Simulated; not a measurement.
# How the atoms sit in LaP

LaP in the cubic space group Fm3̄m, with a = 6.071 Å. This is the relaxed structure, by r²SCAN.

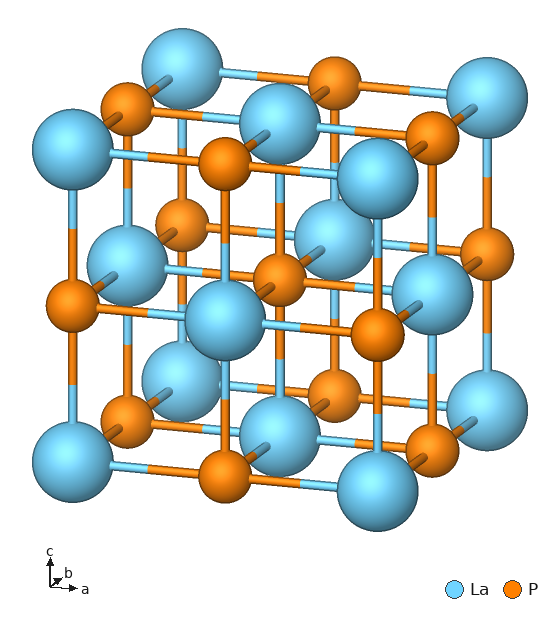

The picture shows more atoms than one cell owns: a corner is shared by eight cells, an edge by four and a face by two. That gives:

| element | place | drawn | share of each | atoms |
| --- | --- | --- | --- | --- |
| La | at a corner | 8 | 1/8 | 1 |
| La | on a face | 6 | 1/2 | 3 |
| P | on an edge | 12 | 1/4 | 3 |
| P | inside | 1 | 1 | 1 |

So the cell holds 4 La and 4 P, which is four formula units of LaP.

Its volume is 223.80 Å³ and the atoms in it weigh 679.52 u, so the density is 679.52 × 1.6605 / 223.80 = 5.04 g/cm³.

The structure is taken as given: this run doesn't tell whether it is the form that the compound takes at room conditions.

Run time: 21 s on 1 thread of Arm Neoverse V2, shared host (cell relaxation, r2SCAN, LaP, 2 atoms, k-mesh 11×11×11, cutoff 500 eV).
